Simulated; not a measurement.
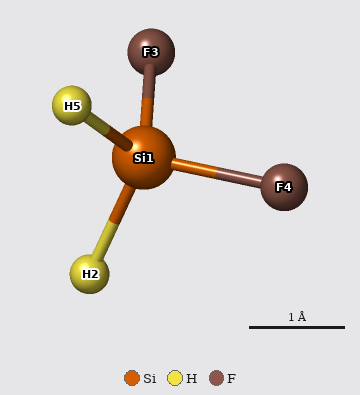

**Figure 1.** The structure (ball-and-stick view, seen at a tilt; atoms are numbered from 1 in the order of the input).

Single-point calculation, with input and output: SiH$_{2}$F$_{2}$

- system: SiH$_{2}$F$_{2}$
- method: RKS BLYP-D4/def2-TZVPP

The geometry comes from this level: PBE0-D4/def2-TZVP.

## The input
```yaml
crystal:
  periodic: [false, false, false]
  atoms:
    - {symbol: Si, position_ang: [-0.914023, -0.904835, -0.374331]}
    - {symbol: H, position_ang: [-0.917731, -0.802595, 1.096451]}
    - {symbol: F, position_ang: [-1.066972, 0.552184, -0.980685]}
    - {symbol: F, position_ang: [-2.174129, -1.756179, -0.823017]}
    - {symbol: H, position_ang: [0.296470, -1.524330, -0.944069]}
basis:
  gaussian: {orbitals: def2-TZVPP}
hamiltonian: {xc: {name: BLYP}, dispersion: d4}
```

Hardware: 4 threads of Intel Xeon, 54 GiB of memory available, shared host.

Launch command:
```bash
dft run in.yaml --threads 4 --pin off --events-out ev --progress --plain --max-ram 9574MiB
```

## Log
```
Functional definition: BLYP
  name "BLYP"
  cite "Becke, Phys. Rev. A 38, 3098 (1988) doi:10.1103/PhysRevA.38.3098"
  cite "Lee, Yang & Parr, Phys. Rev. B 37, 785 (1988) doi:10.1103/PhysRevB.37.785"
  parameter beta = 0.0042
  parameter a = 0.04918
  parameter b = 0.132
  parameter c = 0.2533
  parameter d = 0.349
  exchange = b88_x(beta = beta)
  correlation = lyp_c(a = a, b = b, c = c, d = d)
718 factors; their error is unknown
mean field evaluation 1: about -13346.2059 eV, gradient 5.1e1 eV
mean field evaluation 2: about -13334.9765 eV, gradient 1.0e2 eV
mean field evaluation 4: about -13349.6456 eV, gradient 1.1e0 eV
mean field evaluation 8: about -13349.6320 eV, gradient 3.0e-2 eV
mean field -13349.63204482 eV, -490.5899289415 hartree, gradient 5.7e-5 eV, S^2 0.000000; 0 other end points of the search recorded, 0 dependent functions left out
reference -13349.63230125 eV, -490.5899383650 hartree; 17, 17 occupied and 115, 115 virtual orbitals, 718 factors
Total energy: -13349.76473130 eV, -490.5948050797 hartree
```

## Results in brief

| quantity | value |
| --- | --- |
| outcome | converged |
| total energy | −13349.7647 eV |
| mean-field energy | −13349.6323 eV |
| dispersion energy | −0.1324 eV |
| SCF solution under orbital rotations | stable |
| peak memory | 0.45 GiB |

Run time: the BLYP-D4/def2-TZVPP run behind this (5 atoms in its input) took 0.4 s on 4 threads of Intel Xeon Platinum 8488C. The machine was shared, so the time is rough. The program was a development build.
